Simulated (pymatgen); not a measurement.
# Fe₂PO₅ seen with X-rays and with neutrons

Fe₂PO₅ (space group I4₁/amd, No. 141), a = 5.336 Å and c = 12.457 Å. The two patterns below are simulations from the same structure, for Co Kα₁ radiation (1.7890 Å) and neutrons of 1.594 Å (without magnetic scattering). The axis d doesn’t depend on the wavelength, so lines of the same planes stand at the same place.

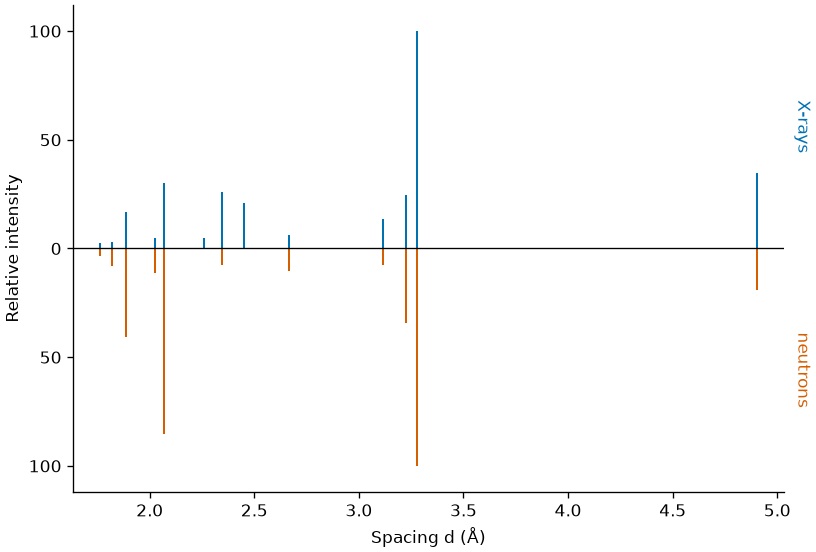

(103), at d = 3.277 Å, is the strongest line with both in the range shown. (213) goes from 30 % with X-rays to 85 % with neutrons. X-rays scatter from electrons, so Fe with 26 of them outweighs O with 8, and the atoms' scattering falls off towards small d. Neutrons scatter from nuclei, without such a fall-off, and with scattering lengths that have nothing to do with the number of electrons: 9.4 fm for Fe, 5.1 fm for P and 5.8 fm for O. The X-ray pattern was computed with the atoms at rest, the neutron pattern with B factors of 1.4 to 1.8 Å². Both patterns are scaled to their strongest line in the range shown; lines under about 2 % are missing.

Wall times of the underlying runs (pymatgen, Fe2PO5), all on 1 thread of AMD EPYC 7R43 (Zen 3), shared host:

| run | wall time |
| --- | --- |
| X-ray powder pattern | 3.2 s |
| neutron powder pattern | 2.8 s |
